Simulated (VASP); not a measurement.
# Cl on the Cs site in Cs2LiYCl6, part 5 of 9

How easily does Cl on the Cs site form in Cs2LiYCl6? The host is relaxed first, then a supercell is run with and without the defect. The start is a cell from a database of measured crystal structures.

VASP 6.6.1, plane waves and PAW; the level of theory is named at each step.

So far. Step 3 (Relax the host again, on a new basis): The start already met the threshold, so nothing moved. Step 5 (The supercell without the defect): The perfect cell has a gap of 4.67 eV on this mesh, with its valence-band top at 0.230 eV, and charged states follow.

## 6. Relaxing the atoms

This step: LDA; plane waves and PAW (Cl) (VASP 6.6.1).

System of this step: Cl2. The cell holds 2 atoms: 2 Cl. Cell: a = 11.000 Å, b = 11.500 Å, c = 14.000 Å, α = 90.0°, β = 90.0°, γ = 90.0°. Vacuum lies along a, b and c.

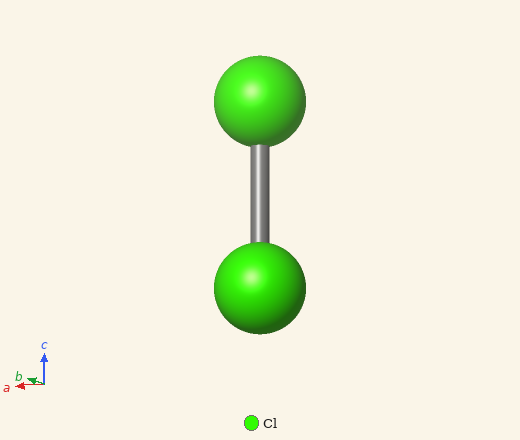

The cell of this step (chlorine green).

The reference for Cl is the Cl2 molecule, relaxed in a box at the cutoff of the large cell.

Contents of INCAR:

```
SYSTEM = Cl
PREC = Normal
ENCUT = 300
EDIFF = 1E-05
NELM = 120
ISMEAR = 0
SIGMA = 0.01
LREAL = Auto
ALGO = Fast
GGA = CA
NBANDS = 13
LORBIT = 11
LWAVE = .FALSE.
LCHARG = .FALSE.
IBRION = 2
NSW = 20
ISIF = 2
EDIFFG = -0.03
POTIM = 0.4
MAXMIX = 40
ISYM = 0
```

Contents of POSCAR:

```
Cl
1.0
   11.0000000000      0.0000000000      0.0000000000
    0.0000000000     11.5000000000      0.0000000000
    0.0000000000      0.0000000000     14.0000000000
Cl
2
Direct
    0.5000000000      0.5000000000      0.4289285700
    0.5000000000      0.5000000000      0.5710714300
```

Contents of KPOINTS:

```
Automatic mesh
0
Gamma
1 1 1
0 0 0
```

Potentials, in the order of the species: Cl (LDA family, release 64).

Started as:

```sh
> export OMP_NUM_THREADS=5
> mpirun -np 1 vasp_gam
```

The program printed:

```text
[banner, memory and clock lines left out]
running    1 mpi-ranks, on    1 nodes
 distrk:  each k-point on    1 cores,    1 groups
 distr:  one band on    1 cores,    1 groups
 Offloading initialized ...    1 GPUs detected
 POSCAR found type information on POSCAR Cl
 POSCAR found :  1 types and       2 ions
|                                                                             |
|               ----> ADVICE to this user running VASP <----                  |
|                                                                             |
|     You have a (more or less) 'small supercell' and for smaller cells       |
|     it is recommended to use the reciprocal-space projection scheme!        |
|     The real-space optimization is not efficient for small cells and it     |
|     is also less accurate ...                                               |
|     Therefore, set LREAL=.FALSE. in the INCAR file.                         |
|                                                                             |

 LDA part: xc-table for (Slater(with rela. corr.)+CA(PZ))
 , standard interpolation
 POSCAR, INCAR and KPOINTS ok, starting setup
 FFT: planning ... GRIDC
 FFT: planning ... GRID_SOFT
 FFT: planning ... GRID
 WAVECAR not read
 entering main loop
       N       E                     dE             d eps       ncg     rms          rms(c)
DAV:   1     0.133242861663E+03    0.13324E+03   -0.23845E+03    34   0.386E+02
DAV:   2     0.371247638281E+02   -0.96118E+02   -0.93332E+02    39   0.779E+01
DAV:   3    -0.228498997468E+01   -0.39410E+02   -0.39351E+02    44   0.736E+01
DAV:   4    -0.427488099524E+01   -0.19899E+01   -0.19895E+01    31   0.183E+01
DAV:   5    -0.429523661518E+01   -0.20356E-01   -0.20356E-01    39   0.210E+00    0.111E+01
RMM:   6    -0.406513777170E+01    0.23010E+00   -0.12089E-01    26   0.220E+00    0.670E+00
RMM:   7    -0.397427836070E+01    0.90859E-01   -0.31511E-01    26   0.362E+00    0.376E-01
RMM:   8    -0.397582745982E+01   -0.15491E-02   -0.31038E-02    26   0.141E+00    0.109E-01
RMM:   9    -0.397664115853E+01   -0.81370E-03   -0.61594E-03    28   0.523E-01    0.858E-02
RMM:  10    -0.397759645286E+01   -0.95529E-03   -0.59264E-04    26   0.171E-01    0.345E-02
RMM:  11    -0.397850340480E+01   -0.90695E-03   -0.22351E-04    26   0.945E-02    0.190E-02
RMM:  12    -0.397923889476E+01   -0.73549E-03   -0.11927E-04    25   0.568E-02    0.119E-02
RMM:  13    -0.397951939880E+01   -0.28050E-03   -0.43637E-05    24   0.321E-02    0.144E-02
RMM:  14    -0.397993315657E+01   -0.41376E-03   -0.74511E-05    24   0.380E-02    0.657E-03
RMM:  15    -0.397998025273E+01   -0.47096E-04   -0.10388E-05    19   0.166E-02    0.434E-03
RMM:  16    -0.398005770705E+01   -0.77454E-04   -0.41693E-06    18   0.103E-02    0.165E-03
RMM:  17    -0.398007457365E+01   -0.16867E-04   -0.13831E-06    18   0.620E-03    0.111E-03
RMM:  18    -0.398008274550E+01   -0.81719E-05   -0.48963E-07    14   0.382E-03
   1 F= -.39800827E+01 E0= -.39800827E+01  d E =-.398008E+01
 curvature:   0.00 expect dE= 0.000E+00 dE for cont linesearch  0.000E+00
 trial: gam= 0.00000 g(F)=  0.955E-02 g(S)=  0.000E+00 ort = 0.000E+00 (trialstep = 0.100E+01)
 search vector abs. value=  0.955E-02
 bond charge predicted
       N       E                     dE             d eps       ncg     rms          rms(c)
DAV:   1    -0.398030100037E+01   -0.22643E-03   -0.81227E-01    31   0.450E+00    0.144E+00
RMM:   2    -0.398359326927E+01   -0.32923E-02   -0.28043E-02    26   0.116E+00    0.388E-01
RMM:   3    -0.398031973750E+01    0.32735E-02   -0.50895E-03    26   0.507E-01    0.112E-01
RMM:   4    -0.398229247552E+01   -0.19727E-02   -0.15667E-03    26   0.275E-01    0.113E-01
RMM:   5    -0.398238047038E+01   -0.87995E-04   -0.35088E-04    26   0.116E-01    0.577E-02
RMM:   6    -0.398240294069E+01   -0.22470E-04   -0.55788E-05    22   0.474E-02    0.356E-02
RMM:   7    -0.398244029130E+01   -0.37351E-04   -0.83599E-05    26   0.509E-02    0.161E-02
RMM:   8    -0.398243666192E+01    0.36294E-05   -0.92198E-06    19   0.238E-02
   2 F= -.39824367E+01 E0= -.39824367E+01  d E =-.235392E-02
 trial-energy change:   -0.002354  1 .order   -0.002189   -0.009549    0.005171
 step:   0.6637(harm=  0.6487)  dis= 0.00901  next Energy=    -3.983300 (dE=-0.322E-02)
 bond charge predicted
       N       E                     dE             d eps       ncg     rms          rms(c)
DAV:   1    -0.398308712507E+01   -0.64683E-03   -0.90798E-02    31   0.151E+00    0.475E-01
RMM:   2    -0.398327240844E+01   -0.18528E-03   -0.21659E-03    26   0.338E-01    0.886E-02
RMM:   3    -0.398326154852E+01    0.10860E-04   -0.31177E-04    26   0.126E-01    0.251E-02
RMM:   4    -0.398331625786E+01   -0.54709E-04   -0.64315E-05    21   0.508E-02    0.148E-02
RMM:   5    -0.398332513709E+01   -0.88792E-05   -0.15410E-05    20   0.249E-02
   3 F= -.39833251E+01 E0= -.39833251E+01  d E =-.324239E-02
 curvature:  -0.32 expect dE=-0.314E-06 dE for cont linesearch -0.314E-06
 trial: gam=-0.00997 g(F)=  0.969E-06 g(S)=  0.000E+00 ort = 0.962E-04 (trialstep = 0.933E+00)
 search vector abs. value=  0.217E-09
 reached required accuracy - stopping structural energy minimisation
```

The job ended after 11 s (1 × NVIDIA H100 80GB HBM3, 81559 MiB with 1 MPI rank of AMD EPYC 7R13 (Zen 3), card shared with another run, shared host; peak memory 1.7 GiB).

OUTCAR, selected parts (step 6):

```text
   k-points           NKPTS =      1   k-points in BZ     NKDIM =      1   number of bands    NBANDS=     13

   ENCUT  =  300.0 eV  22.05 Ry    4.70 a.u.  15.53 16.24 19.77*2*pi/ulx,y,z

   NELECT =      14.0000    total number of electrons

 E-fermi :  -7.0940

 k-point     1 :       0.0000    0.0000    0.0000
  band No.  band energies     occupation
    ...
      3     -11.9498      2.00000
      4      -9.9629      2.00000
      5      -9.9629      2.00000
      6      -7.1523      2.00000
      7      -7.1523      2.00000
      8      -4.0736      0.00000
      9      -0.3215      0.00000
     10       0.5293      0.00000
     11       0.6294      0.00000
     12       0.9358      0.00000
    ...

  Total       -0.1801660     -0.1830634     -0.1141411     -0.0000029      0.0000012      0.0000007
  in kB       -0.1629914     -0.1656127     -0.1032605     -0.0000026      0.0000011      0.0000006
  external PRESSURE =      -0.1439549 kB  Pullay stress =       0.0000000 kB

 POSITION                                       TOTAL-FORCE (eV/Angst)
 -----------------------------------------------------------------------------------
      5.50000      5.75000      6.01401         0.000006      0.000014      0.003543
      5.50000      5.75000      7.98599        -0.000006     -0.000014     -0.003543
 -----------------------------------------------------------------------------------
    total drift:                               -0.000025      0.000006     -0.000057

  FREE ENERGIE OF THE ION-ELECTRON SYSTEM (eV)
  ---------------------------------------------------
  free  energy   TOTEN  =        -3.9833251371 eV

  energy  without entropy=       -3.9833251371  energy(sigma->0) =       -3.98332514

[... 2 parts as in an earlier step ...]

[... 6 further parts left out ...]
```

Step by step:

| step | energy less that of the first step (eV) | largest force (eV/Å) |
| --- | --- | --- |
| 1 | 0.0000 | 0.3517 |
| 2 | -0.0024 | 0.1905 |
| 3 | -0.0032 | 0.0035 |

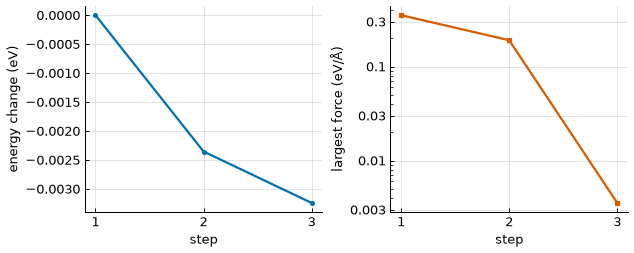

Energy and largest force along the relaxation.

Final coordinates:

```cif
data_structure
_symmetry_space_group_name_H-M 'P 1'
_symmetry_Int_Tables_number 1
_cell_length_a 11.0000
_cell_length_b 11.5000
_cell_length_c 14.0000
_cell_angle_alpha 90.000
_cell_angle_beta 90.000
_cell_angle_gamma 90.000
_cell_volume 1771.00
loop_
_atom_site_label
_atom_site_type_symbol
_atom_site_fract_x
_atom_site_fract_y
_atom_site_fract_z
_atom_site_occupancy
Cl1 Cl 0.50000 0.50000 0.42957 1
Cl2 Cl 0.50000 0.50000 0.57043 1
```

Numbers from this step:

```yaml
electronic_cycles: 31
electrons: 14
free_energy_toten: -3.983 eV
gap_between_the_highest_filled_and_lowest_empty_level: 3.079 eV
```

The run ended after 3 ionic steps, 0.003 eV below its first step, once the forces on the free atoms met EDIFFG = -0.03.

Energy at zero smearing: -3.98333 eV.

## 7. Reference Cs

This step: LDA; plane waves and PAW (Cs_sv) (VASP 6.6.1).

System of this step: Cs. It takes space group Im-3m (No. 229, cubic). The conventional cell has a = 6.050 Å, b = 6.050 Å, c = 6.050 Å, α = 90.00°, β = 90.00°, γ = 90.00°.

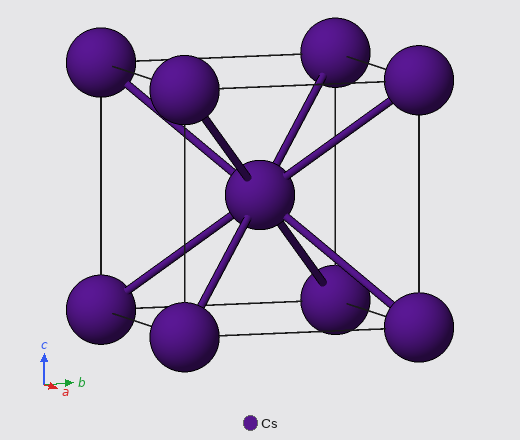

The cell of this step (caesium purple). Some periodic images of atoms are drawn too.

The reference for Cs is its crystal, relaxed at the cutoff of the large cell.

Contents of INCAR:

```
SYSTEM = Cs
PREC = Normal
ENCUT = 300
EDIFF = 1E-05
NELM = 120
ISMEAR = 1
SIGMA = 0.1
LREAL = Auto
ALGO = Fast
GGA = CA
NBANDS = 10
LORBIT = 11
LWAVE = .FALSE.
LCHARG = .FALSE.
IBRION = 2
NSW = 25
ISIF = 3
EDIFFG = -0.02
POTIM = 0.4
```

Contents of POSCAR:

```
Cs
1.0
   -3.0250000000      3.0250000000      3.0250000000
    3.0250000000     -3.0250000000      3.0250000000
    3.0250000000      3.0250000000     -3.0250000000
Cs
1
Direct
    0.0000000000      0.0000000000      0.0000000000
```

Contents of KPOINTS:

```
Automatic mesh
0
Gamma
6 6 6
0 0 0
```

Potentials, in the order of the species: Cs_sv (LDA family, release 64).

Started as:

```sh
> export OMP_NUM_THREADS=5
> mpirun -np 1 vasp_std
```

The program printed:

```text
[banner, memory and clock lines left out]
running    1 mpi-ranks, on    1 nodes
 distrk:  each k-point on    1 cores,    1 groups
 distr:  one band on    1 cores,    1 groups
 Offloading initialized ...    1 GPUs detected
 POSCAR found type information on POSCAR Cs
 POSCAR found :  1 types and       1 ions
 [... a notice as in an earlier step ...]

 LDA part: xc-table for (Slater(with rela. corr.)+CA(PZ))
 , standard interpolation
 POSCAR, INCAR and KPOINTS ok, starting setup
 FFT: planning ... GRIDC
 FFT: planning ... GRID_SOFT
 FFT: planning ... GRID
 WAVECAR not read
 entering main loop
       N       E                     dE             d eps       ncg     rms          rms(c)
DAV:   1     0.422106835941E+02    0.42211E+02   -0.23634E+03   320   0.436E+02
DAV:   2     0.273876969024E+01   -0.39472E+02   -0.38488E+02   376   0.915E+01
DAV:   3    -0.919070928038E+00   -0.36578E+01   -0.36457E+01   368   0.333E+01
DAV:   4    -0.964557733198E+00   -0.45487E-01   -0.45475E-01   458   0.458E+00
DAV:   5    -0.964791973330E+00   -0.23424E-03   -0.23423E-03   388   0.284E-01    0.131E-01
RMM:   6    -0.964114935088E+00    0.67704E-03   -0.10099E-03   329   0.150E-01    0.822E-02
RMM:   7    -0.964052427840E+00    0.62507E-04   -0.26406E-03   330   0.233E-01    0.364E-02
RMM:   8    -0.964074810832E+00   -0.22383E-04   -0.12118E-04   328   0.655E-02    0.584E-03
RMM:   9    -0.964074669542E+00    0.14129E-06   -0.16966E-05   273   0.222E-02
   1 F= -.96407467E+00 E0= -.96203753E+00  d E =-.964075E+00
 curvature:   0.00 expect dE= 0.000E+00 dE for cont linesearch  0.000E+00
 trial: gam= 0.00000 g(F)=  0.000E+00 g(S)=  0.496E-02 ort = 0.000E+00 (trialstep = 0.100E+01)
 search vector abs. value=  0.496E-02
 bond charge predicted
       N       E                     dE             d eps       ncg     rms          rms(c)
DAV:   1    -0.100061065099E+01   -0.36536E-01   -0.67962E-01   320   0.430E+00    0.734E-01
RMM:   2    -0.975883039570E+00    0.24728E-01   -0.27121E-02   330   0.872E-01    0.353E-01
RMM:   3    -0.968627637916E+00    0.72554E-02   -0.32881E-02   329   0.969E-01    0.679E-02
RMM:   4    -0.968617078518E+00    0.10559E-04   -0.13708E-03   326   0.272E-01    0.366E-02
RMM:   5    -0.968622928620E+00   -0.58501E-05   -0.28508E-04   329   0.109E-01    0.135E-02
RMM:   6    -0.968624865683E+00   -0.19371E-05   -0.39896E-05   272   0.397E-02
   2 F= -.96862487E+00 E0= -.96661315E+00  d E =-.455020E-02
[...]
3 F= -.97841551E+00 E0= -.97650521E+00  d E =-.143408E-01
[...]
4 F= -.97139130E+00 E0= -.96919767E+00  d E =-.731663E-02
 curvature:   0.02 expect dE= 0.596E-04 dE for cont linesearch  0.596E-04
 ZBRENT: bracketing found
 ZBRENT: interpolating
 opt :   6.2514  next Energy=    -0.980743 (dE=-0.167E-01)
 bond charge predicted
       N       E                     dE             d eps       ncg     rms          rms(c)
DAV:   1    -0.147732387695E+01   -0.50594E+00   -0.10281E+01   324   0.163E+01    0.284E+00
RMM:   2    -0.109659874253E+01    0.38073E+00   -0.42131E-01   329   0.349E+00    0.138E+00
RMM:   3    -0.980259481497E+00    0.11634E+00   -0.50952E-01   329   0.384E+00    0.248E-01
RMM:   4    -0.980022076666E+00    0.23740E-03   -0.21348E-02   323   0.104E+00    0.130E-01
RMM:   5    -0.979947486238E+00    0.74590E-04   -0.39542E-03   332   0.413E-01    0.418E-02
RMM:   6    -0.979965022655E+00   -0.17536E-04   -0.43567E-04   323   0.135E-01    0.339E-02
RMM:   7    -0.979959346485E+00    0.56762E-05   -0.82079E-05   288   0.618E-02
   5 F= -.97995935E+00 E0= -.97805069E+00  d E =-.158847E-01
 curvature:  -0.97 expect dE=-0.175E-04 dE for cont linesearch -0.175E-04
 trial: gam=-0.05656 g(F)=  0.616E-64 g(S)=  0.180E-04 ort = 0.299E-03 (trialstep = 0.205E+01)
 search vector abs. value=  0.652E-07
 reached required accuracy - stopping structural energy minimisation
```

The job ended after 73 s (1 × NVIDIA H100 80GB HBM3, 81559 MiB with 1 MPI rank; peak memory 1.6 GiB).

OUTCAR, selected parts (step 7):

```text
   k-points           NKPTS =     16   k-points in BZ     NKDIM =     16   number of bands    NBANDS=     10

   ENCUT  =  300.0 eV  22.05 Ry    4.70 a.u.   7.40  7.40  7.40*2*pi/ulx,y,z

   NELECT =       9.0000    total number of electrons

 E-fermi :   0.8108

 k-point     1 :       0.0000    0.0000    0.0000
  band No.  band energies     occupation
      1     -22.9135      2.00000
      2      -9.6058      2.00000
      3      -9.6058      2.00000
      4      -9.6058      2.00000
      5      -1.0766      2.00000
      6       3.3373      0.00000
      7       3.3373      0.00000
      8       3.3373      0.00000
      9       4.3914      0.00000
     10       4.3914      0.00000

  Total       -0.0124569     -0.0124569     -0.0124569     -0.0000000      0.0000000     -0.0000000
  in kB       -0.2101967     -0.2101967     -0.2101967     -0.0000000      0.0000000     -0.0000000
  external PRESSURE =      -0.2101967 kB  Pullay stress =       0.0000000 kB

 POSITION                                       TOTAL-FORCE (eV/Angst)
 -----------------------------------------------------------------------------------
      0.00000      0.00000      0.00000        -0.000000     -0.000000      0.000000
 -----------------------------------------------------------------------------------
    total drift:                               -0.000000     -0.000000      0.000000

  FREE ENERGIE OF THE ION-ELECTRON SYSTEM (eV)
  ---------------------------------------------------
  free  energy   TOTEN  =        -0.9799593465 eV

  energy  without entropy=       -0.9742333877  energy(sigma->0) =       -0.97805069

[... 2 parts as in an earlier step ...]

[... 14 further parts left out ...]
```

CONTCAR:

```
Cs
    1.000000000000000
    -2.8739471277224400    2.8739471277224400    2.8739471277224400
     2.8739471277224400   -2.8739471277224400    2.8739471277224400
     2.8739471277224400    2.8739471277224400   -2.8739471277224400
  Cs
     1
Direct
     0.0000000000000000    0.0000000000000000    0.0000000000000000
```

This run has no spin polarisation. Its electron count is odd, so without a moment it is a metal by construction. The k-mesh is coarse for a metal.

The steps of the relaxation:

| step | energy less that of the first step (eV) | largest force (eV/Å) | pressure (GPa) | volume (Å³) |
| --- | --- | --- | --- | --- |
| 1 | 0.0000 | 0.0000 | -0.30 | 110.72 |
| 2 | -0.0045 | 0.0000 | -0.26 | 108.09 |
| 3 | -0.0143 | 0.0000 | -0.14 | 100.44 |
| 4 | -0.0073 | 0.0000 | 0.27 | 86.25 |
| 5 | -0.0159 | 0.0000 | -0.02 | 94.95 |

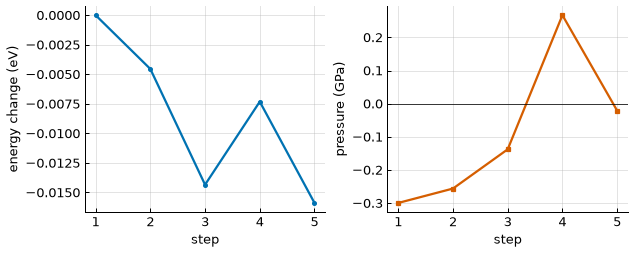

Energy and pressure along the relaxation.

| conventional cell, symmetrised | before | after | change |
| --- | --- | --- | --- |
| a (Å) | 6.050 | 5.748 | -5.0 % |
| b (Å) | 6.050 | 5.748 | -5.0 % |
| c (Å) | 6.050 | 5.748 | -5.0 % |
| volume (Å³/atom) | 110.72 | 94.95 | -14.2 % |

Final coordinates:

```xyz
1
Lattice="-2.8739 2.8739 2.8739 2.8739 -2.8739 2.8739 2.8739 2.8739 -2.8739" Properties=species:S:1:pos:R:3 pbc="T T T"
Cs    0.0000    0.0000    0.0000
```

This step gave:

```
electronic cycles       : 38
electrons               : 9
free energy (TOTEN)     : -0.9800 eV
energy at zero smearing : -0.9781 eV
Fermi energy            : 0.8108 eV
metallic                : yes
```

The run ended after 5 ionic steps, 0.016 eV below its first step, once forces and stress met EDIFFG = -0.02.

Energy at zero smearing: -0.97805 eV.

(Continued in part 6 of 9.)

[Lines on the potential files, build, host, timing and source positions are cut from VASP's logs without a mark.]

[Logs are printed without paths, hosts, clocks, repeated set-up lines and the standing remarks that a program may print on its own settings, such as how far it seeks lower states.]

[Hosts, paths, dates, database ids (printed as entryN), source tags and the programs' standing remarks are cut or masked in the printed files.]

[Runs that stopped without an error message from VASP are left out.]

[In band tables of VASP the shares of atoms and orbitals are scaled to a sum of 1 inside the atoms' spheres.]
